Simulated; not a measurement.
**Single-point calculation of VSe$_{2}$ (part 1 of 2)**

System: VSe$_{2}$ (P-3m1, 6 atoms in the cell).
Method: DFT PBE+U+D3(BJ), scalar-relativistic, plane waves, PAW, Ueff = 3.25 eV on V d, spin-polarised.

The structure derives from an entry of the Crystallography Open Database. Figures and captions count atoms from 1; the log counts them from 0 in places.

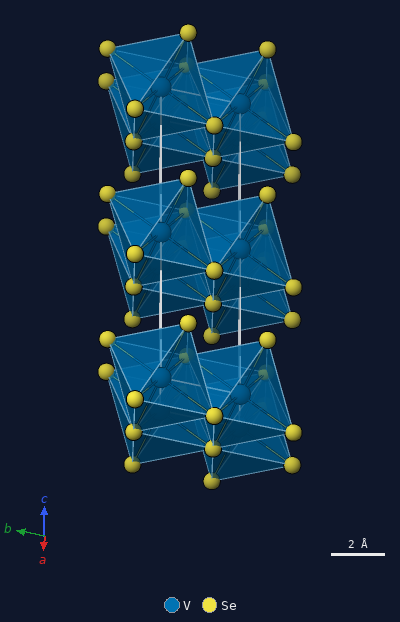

The structure (polyhedral view of the cell of the calculation, seen at an oblique angle; polyhedra are completed across the faces of the cell).

Key numbers:

- outcome: converged
- space group (tolerance 0.01 Å): P-3m1 (164)
- electrons treated: 90
- free energy: −27701.7214 eV
- Fermi energy: 9.827 eV
- gap on the k-point mesh: none (metallic)
- net moment of the cell: 2.86 μB
- integrated absolute moment: 5.07 μB
- pressure: 0.03 GPa
- largest force (length of the vector): 0.003 eV/Å
- hardware: 4 threads of Arm Neoverse V1, 24 GiB of memory available, shared host
- wall time: 29 s (CPU time 1.9 min)
- peak memory: 1 GiB

Notes:

The electronic state found may not be the lowest one. Warnings of the run: a screening estimate came out negative during mixing.

The input:
```yaml
crystal:
  lattice:
    - [3.4887975525, 0.0, 0.0]
    - [-1.7443987762, 3.0213873091, 0.0]
    - [0.0, 0.0, 11.732483099]
  atoms:
    - { symbol: V, position: [0.0, 0.0, 0.0], spin: 1.0 }
    - { symbol: Se, position: [0.3333333333, 0.6666666667, 0.1311759598] }
    - { symbol: Se, position: [0.6666666667, 0.3333333333, 0.3688240402] }
    - { symbol: V, position: [0.0, 0.0, 0.5], spin: 1.0 }
    - { symbol: Se, position: [0.3333333333, 0.6666666667, 0.6311759598] }
    - { symbol: Se, position: [0.6666666667, 0.3333333333, 0.8688240402] }
basis:
  ecutwfc: 420
  ecutrho_ratio: 4
kpoints:
  mp_grid: { grid: [5, 5, 2] }
hamiltonian:
  xc: pbe
  hubbard: { sites: [{ species: V, l: d, u_eff: 3.25 }] }
  dispersion: d3bj
scf:
  occupations: { method: gaussian, width: 0.05 }
output:
  forces: true
  stress: true
  eigenvalues: true
  populations: true
  hubbard: { sites: [{ species: V, l: d }] }
magnetization:
  spin_polarized: true
```

Launch command:
```bash
dft run input.yaml --threads 4 --pin off --max-ram 10240MiB --backend cpu --events-out ev --progress --plain --runs-dir out
```

What the program printed:
```
V: projections on atomic orbitals take those of the free atom [Ne] 3s2 3p6 3d3 4s2, of charge +0.00 (hamiltonian.pseudopotentials.projection_atoms); the dataset's partial waves leave at most 5.8e-7 of an orbital's norm unspanned inside its sphere
Se: projections on atomic orbitals take those of the free atom [Ar] 3d10 4s2 4p4, of charge +0.00 (hamiltonian.pseudopotentials.projection_atoms); the dataset's partial waves leave at most 2.3e-6 of an orbital's norm unspanned inside its sphere
Engine: dft, aarch64-unknown-linux-gnu
Pseudopotentials: kind: paw
Pseudopotential: V, paw, valence charge 13, recommended cutoff 420 eV (normal), V.paw
Pseudopotential: Se, paw, valence charge 16, recommended cutoff 420 eV (normal), Se.paw
Functional definition: PBE
  parameter kappa = 0.804
  parameter beta = 0.06672455060314922
  exchange = pbe_x(kappa = kappa, mu = beta*pi^2/3)
  correlation = pbe_c(beta = beta)
Crystal: 6 atoms, lattice volume = 123.672 Å³
Basis set: ecut = 420 eV, 2397 PW (Γ), exchange–correlation on 48×48×160 points (8 copies of the dense FFT grid, shifted against one another)
Bands: 56, of which v1, the nominal top of the filled ones, is band 45 counted from 1 (44 counted from 0)
Symmetry: 24 space group operations
Space group: P-3m1 (ITA 164), of the structure as read, at distance tolerance 5.0e-5 Å
Magnetic group: BNS 164.85 (UNI 1315), of the structure as read, at distance tolerance 5.0e-5 Å
k-points: 10 of 50
Non-local potential: V, projectors of the file, l = 0: 3, l = 1: 2, l = 2: 3, l = 3: 1
Non-local potential: Se, projectors of the file, l = 0: 2, l = 1: 2, l = 2: 3, l = 3: 1
PAW form: soft (Blöchl's): semilocal exchange-correlation on the pseudo side does not see the compensation charge
PAW one-centre angular grid: V, 590 points (default); XC on 64 Gauss nodes
PAW one-centre angular grid: Se, 590 points (default); XC on 64 Gauss nodes
Initial density: superposition of atomic densities (chi_scale 0.1, normalization cell, long waves kept (reshape's long-wave potential 0.05 eV rms))
Starting moments: Σ|m| = 2 μB on 2 of 6 sites
Initial wavefunctions: pseudopotential atomic-orbital guess
Functional: x = pbe(κ = 0.804, μ = 0.2195149727645171), c = pbe(β = 0.06672455060314922)
SCF iter   1: F=—  HF=-27704.059045 eV  |F-HF|=—  |Δ(HF+E_count)|=         —  Δρ=8.97e-2 (↑8.97e-2 ↓3.52e-2)  dr2=4.55e1  dr2_m=1.14e0  M=2.840 μB ∫|m|=4.309 μB  β_m=1.00  ethr=3.10e-3  ⟨swp⟩=6.0  Hψ=3687  notcnv=0  defer=2
preconditioner: auto → Kerker (q_TF=auto, 2.588 Å⁻¹)  [metal: Δε(μ)=0.029 eV  Ē_g=7.233 eV  σ=0.050 eV  W_gap=0.31  n_scr=38 (ndim 8)  ℏωp=19.5 eV  f_vac=0.009  D(μ)=4.13/eV (n_scr^D=38)]
spin=Collinear: Kerker preconditioning applied to the charge; magnetization (m = ρ↑ − ρ↓) channel mixes plain (no charge-response kernel on spin).
SCF iter   2: F=—  HF=-27701.984418 eV  |F-HF|=—  |Δ(HF+E_count)|=    2.07e0  Δρ=3.11e-2 (↑3.11e-2 ↓1.89e-2)  dr2=3.83e0  dr2_m=9.13e-2  M=2.360 μB ∫|m|=4.151 μB  β_m=0.30  ethr=3.10e-3  ⟨swp⟩=3.0  Hψ=2026  notcnv=0  defer=73
SCF iter   3: F=—  HF=-27701.703883 eV  |F-HF|=—  |Δ(HF+E_count)|=   2.81e-1  Δρ=1.56e-2 (↑1.56e-2 ↓1.32e-2)  dr2=3.47e0  dr2_m=2.15e-2  M=2.461 μB ∫|m|=4.630 μB  β_m=1.00  ethr=3.10e-3  ⟨swp⟩=2.1  Hψ=1379  notcnv=0  defer=65
SCF iter   4: F=—  HF=-27701.155426 eV  |F-HF|=—  |Δ(HF+E_count)|=   5.48e-1  Δρ=5.53e-3 (↑5.20e-3 ↓5.53e-3)  dr2=1.57e-1  dr2_m=5.29e-3  M=2.360 μB ∫|m|=4.853 μB  β_m=1.00  ethr=3.10e-3  ⟨swp⟩=2.1  Hψ=1691  notcnv=0  defer=65
SCF iter   5: F=—  HF=-27701.207953 eV  |F-HF|=—  |Δ(HF+E_count)|=   5.25e-2  Δρ=3.92e-3 (↑3.44e-3 ↓3.92e-3)  dr2=9.85e-2  dr2_m=1.96e-3  M=2.360 μB ∫|m|=5.005 μB  β_m=0.30  ethr=1.75e-4  ⟨swp⟩=2.4  Hψ=1595  notcnv=0  defer=73
Mixer restart at iter 5: flushing history
spin-set hold released at iteration 5 (site moments contracting): the magnetisation degrees of freedom join the quasi-Newton model from the next iteration; the mixer history was flushed
SCF iter   6: F=—  HF=-27701.254248 eV  |F-HF|=—  |Δ(HF+E_count)|=   4.63e-2  Δρ=3.51e-3 (↑3.51e-3 ↓3.24e-3)  dr2=7.56e-2  dr2_m=4.29e-3  M=2.360 μB ∫|m|=5.102 μB  β_m=0.62  ethr=1.09e-4  ⟨swp⟩=2.1  Hψ=1207  notcnv=0  defer=71
SCF iter   7: F=—  HF=-27701.338178 eV  |F-HF|=—  |Δ(HF+E_count)|=   8.39e-2  Δρ=2.41e-3 (↑2.37e-3 ↓2.41e-3)  dr2=2.55e-2  dr2_m=1.28e-3  M=2.362 μB ∫|m|=5.337 μB  β_m=0.64  ethr=8.40e-5  ⟨swp⟩=2.7  Hψ=1749  notcnv=0  defer=71
SCF iter   8: F=—  HF=-27701.351438 eV  |F-HF|=—  |Δ(HF+E_count)|=   1.33e-2  Δρ=6.08e-3 (↑6.08e-3 ↓6.98e-4)  dr2=8.68e-2  dr2_m=1.09e-2  M=2.455 μB ∫|m|=5.535 μB  β_m=0.58  ethr=2.83e-5  ⟨swp⟩=2.0  Hψ=1692  notcnv=0  defer=71  recentre
SCF iter   9: F=—  HF=-27701.369164 eV  |F-HF|=—  |Δ(HF+E_count)|=   1.77e-2  Δρ=4.91e-3 (↑4.91e-3 ↓8.87e-4)  dr2=2.10e-2  dr2_m=6.26e-3  M=2.387 μB ∫|m|=5.476 μB  β_m=0.85  ethr=2.83e-5  ⟨swp⟩=2.2  Hψ=1573  notcnv=0  defer=71
SCF iter  10: F=—  HF=-27701.434027 eV  |F-HF|=—  |Δ(HF+E_count)|=   6.49e-2  Δρ=8.37e-3 (↑8.37e-3 ↓3.60e-4)  dr2=3.23e-2  dr2_m=2.04e-2  M=2.419 μB ∫|m|=5.495 μB  β_m=0.92  ethr=2.34e-5  ⟨swp⟩=2.1  Hψ=1776  notcnv=0  defer=69  recentre
SCF iter  11: F=—  HF=-27701.372140 eV  |F-HF|=—  |Δ(HF+E_count)|=   6.19e-2  Δρ=5.01e-3 (↑5.01e-3 ↓5.66e-4)  dr2=1.82e-2  dr2_m=6.83e-3  M=2.387 μB ∫|m|=5.492 μB  β_m=0.67  ethr=2.34e-5  ⟨swp⟩=2.1  Hψ=1703  notcnv=0  defer=69
SCF iter  12: F=—  HF=-27701.350212 eV  |F-HF|=—  |Δ(HF+E_count)|=   2.19e-2  Δρ=2.45e-3 (↑2.45e-3 ↓3.50e-4)  dr2=3.39e-3  dr2_m=1.70e-3  M=2.402 μB ∫|m|=5.528 μB  β_m=0.98  ethr=2.02e-5  ⟨swp⟩=1.8  Hψ=1599  notcnv=0  defer=69
SCF iter  13: F=—  HF=-27701.338833 eV  |F-HF|=—  |Δ(HF+E_count)|=   1.14e-2  Δρ=1.76e-3 (↑1.76e-3 ↓1.82e-4)  dr2=1.83e-3  dr2_m=9.12e-4  M=2.389 μB ∫|m|=5.546 μB  β_m=0.99  ethr=3.77e-6  ⟨swp⟩=2.1  Hψ=1996  notcnv=0  defer=69
SCF iter  14: F=—  HF=-27701.337311 eV  |F-HF|=—  |Δ(HF+E_count)|=   1.52e-3  Δρ=1.56e-3 (↑1.56e-3 ↓1.79e-4)  dr2=1.48e-3  dr2_m=7.23e-4  M=2.384 μB ∫|m|=5.543 μB  β_m=0.58  ethr=2.04e-6  ⟨swp⟩=1.2  Hψ=1072  notcnv=0  defer=69
SCF iter  15: F=—  HF=-27701.335080 eV  |F-HF|=—  |Δ(HF+E_count)|=   2.23e-3  Δρ=5.72e-4 (↑5.72e-4 ↓1.21e-4)  dr2=2.04e-4  dr2_m=9.78e-5  M=2.372 μB ∫|m|=5.528 μB  β_m=1.00  ethr=1.64e-6  ⟨swp⟩=2.0  Hψ=1726  notcnv=0  defer=69
SCF iter  16: F=—  HF=-27701.335932 eV  |F-HF|=—  |Δ(HF+E_count)|=   8.52e-4  Δρ=4.01e-4 (↑4.01e-4 ↓1.05e-4)  dr2=1.30e-4  dr2_m=4.69e-5  M=2.366 μB ∫|m|=5.502 μB  β_m=1.00  ethr=2.27e-7  ⟨swp⟩=2.2  Hψ=2019  notcnv=0  defer=69
SCF iter  17: F=—  HF=-27701.335992 eV  |F-HF|=—  |Δ(HF+E_count)|=   6.01e-5  Δρ=4.90e-4 (↑4.90e-4 ↓7.58e-5)  dr2=1.37e-4  dr2_m=6.37e-5  M=2.365 μB ∫|m|=5.492 μB  β_m=1.00  ethr=1.45e-7  ⟨swp⟩=2.2  Hψ=1581  notcnv=0  defer=69
SCF iter  18: F=—  HF=-27701.335577 eV  |F-HF|=—  |Δ(HF+E_count)|=   4.15e-4  Δρ=2.41e-4 (↑2.41e-4 ↓6.66e-5)  dr2=1.74e-4  dr2_m=1.06e-5  M=2.369 μB ∫|m|=5.505 μB  β_m=0.97  ethr=1.45e-7  ⟨swp⟩=2.0  Hψ=1935  notcnv=0  defer=69
SCF iter  19: F=—  HF=-27701.335562 eV  |F-HF|=—  |Δ(HF+E_count)|=   1.51e-5  Δρ=1.71e-4 (↑1.71e-4 ↓1.68e-5)  dr2=2.81e-5  dr2_m=8.25e-6  M=2.368 μB ∫|m|=5.502 μB  β_m=0.98  ethr=1.45e-7  ⟨swp⟩=1.6  Hψ=1079  notcnv=0  defer=69
SCF iter  20: F=—  HF=-27701.335510 eV  |F-HF|=—  |Δ(HF+E_count)|=   5.18e-5  Δρ=4.40e-5 (↑4.40e-5 ↓3.70e-6)  dr2=3.97e-6  dr2_m=5.45e-7  M=2.369 μB ∫|m|=5.506 μB  β_m=0.99  ethr=3.13e-8  ⟨swp⟩=2.0  Hψ=1987  notcnv=0  defer=69
SCF iter  21: F=-27701.335510 eV  HF=-27701.335510 eV  |F-HF|=3.94e-9  |Δ(HF+E_count)|=   1.81e-7  Δρ=5.57e-6 (↑5.57e-6 ↓3.71e-6)  dr2=7.57e-8  dr2_m=1.03e-8  M=2.369 μB ∫|m|=5.507 μB  ethr=1.11e-10  ⟨swp⟩=9.7  Hψ=4973  notcnv=0
SCF 1 converged in 21 iterations: F = -27701.335510 eV  dr2 = 7.57e-8
  greatest PAW one-centre occupation: 1.000 electrons in one spin orbital (limit 2), on the Se atom at site 5 (counted from 0), in its partial waves of l = 2
Following the negative reading down, search 1: the free energy F (with its fill's electron-count term) along its direction. At the converged state itself: F - F(close) = +2.365e-10 eV
  point 1 (+, 4.0e-4 eV away): F - F(close) = -1.393e-4 eV
  point 2 (+, 1.6e-3 eV away): F - F(close) = -5.640e-4 eV
  point 3 (+, 6.4e-3 eV away): F - F(close) = -2.148e-3 eV
  point 4 (+, 2.6e-2 eV away): F - F(close) = -8.016e-3 eV
  point 5 (+, 1.0e-1 eV away): F - F(close) = -3.693e-2 eV
  point 6 (+, 4.1e-1 eV away): F - F(close) = -2.086e-1 eV
  point 7 (+, 1.6e0 eV away): F - F(close) = -3.642e-1 eV
  point 8 (+, 6.6e0 eV away): F - F(close) = -2.256e-1 eV
  point 9 (-, 1.0e-1 eV away): F - F(close) = -2.327e-2 eV
  point 10 (-, 4.1e-1 eV away): F - F(close) = -3.494e-2 eV
  point 11 (-, 1.6e0 eV away): F - F(close) = +3.185e-2 eV
Initial density: handed on by an earlier stage of this run
Starting moments: Σ|m| = 2 μB on 2 of 6 sites; this step starts from the density that it was given
Initial wavefunctions: those handed on with the density
iter 1 solved again at ethr=2.04e-4 eV; its pass at ethr=3.10e-3 eV (dr2=1.84e-1 eV) is discarded
```
